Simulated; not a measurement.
# Band structure of TiS₂

A single layer of TiS₂ with a hexagonal cell, 2.8 Å from its lowest to its highest nuclei; a = 3.412 Å in the plane. These bands were taken from a PBE calculation by the program (a plane-wave cutoff of 420 eV and 9 × 9 × 1 k-points). Zero is the top of the valence band.

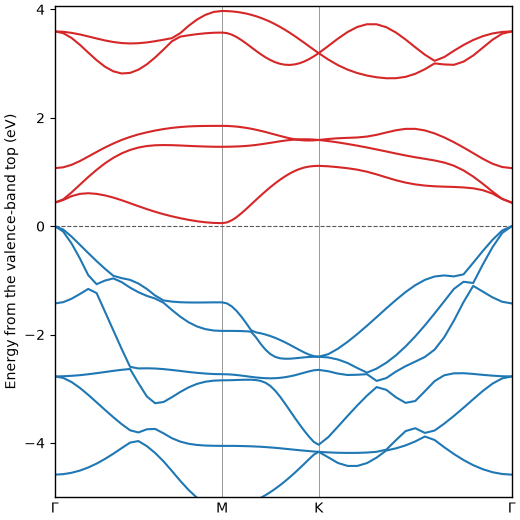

Along this path the valence-band top lies at Γ and the conduction-band bottom at M. The gap between them is 0.06 eV and indirect; the smallest vertical gap is 0.43 eV, at Γ.

| point | highest filled (eV) | lowest empty (eV) | difference (eV) |
| --- | --- | --- | --- |
| Γ | 0.00 | 0.43 | 0.43 |
| M | −1.41 | 0.06 | 1.46 |
| K | −2.41 | 1.11 | 3.52 |

Measured cost: 1.7 s on 4 threads of Arm Neoverse V1, shared host (SCF and bands, PBE, TiS2, 3 atoms, k-mesh 9×9×1, cutoff 420 eV).
